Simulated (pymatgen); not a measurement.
# BaInCo₄O₇: X-ray and neutron lines compared

BaInCo₄O₇, hexagonal, space group P6₃mc (No. 186), with a = 6.293 Å and c = 10.311 Å (computed by DFT). The two patterns below are simulations from the same structure, for X-rays of 0.8266 Å and neutrons of 1.5402 Å (without magnetic scattering). The axis d doesn’t depend on the wavelength, so lines of the same planes stand at the same place.

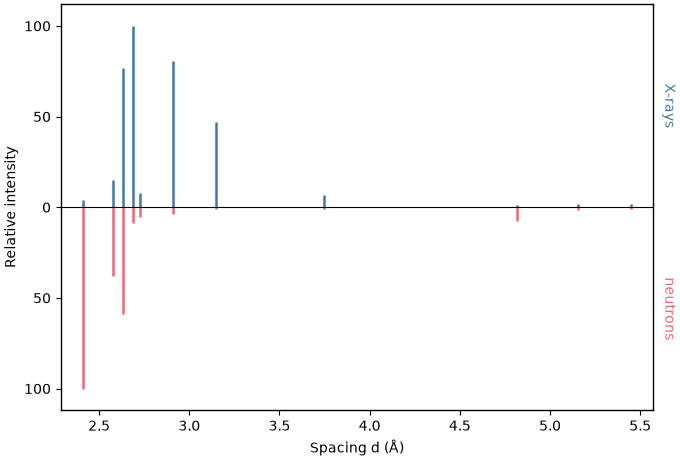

In the range that both cover, (112) (d = 2.686 Å) is the strongest line with X-rays and (202) (d = 2.409 Å) with neutrons. (202) goes from 4 % with X-rays to 100 % with neutrons. (112) goes from 100 % with X-rays to 9 % with neutrons. X-rays scatter from electrons, so Ba with 56 of them outweighs O with 8, and the atoms' scattering falls off towards small d. Neutrons scatter from nuclei, without such a fall-off, and with scattering lengths that have nothing to do with the number of electrons: 5.1 fm for Ba, 4.1 fm for In, 2.5 fm for Co and 5.8 fm for O. The X-ray pattern was computed with the atoms at rest, the neutron pattern with B factors of 0.2 to 0.4 Å². Both patterns are scaled to their strongest line in the range shown; lines under about 0.5 % are missing. Whether BaInCo₄O₇ takes this structure at room conditions isn't tested here.

Measured cost of the runs behind these results (pymatgen, BaInCo4O7), all on 1 thread of Arm Neoverse N1, shared host:

| run | wall time |
| --- | --- |
| X-ray powder pattern | 2.2 s |
| neutron powder pattern | 2.1 s |
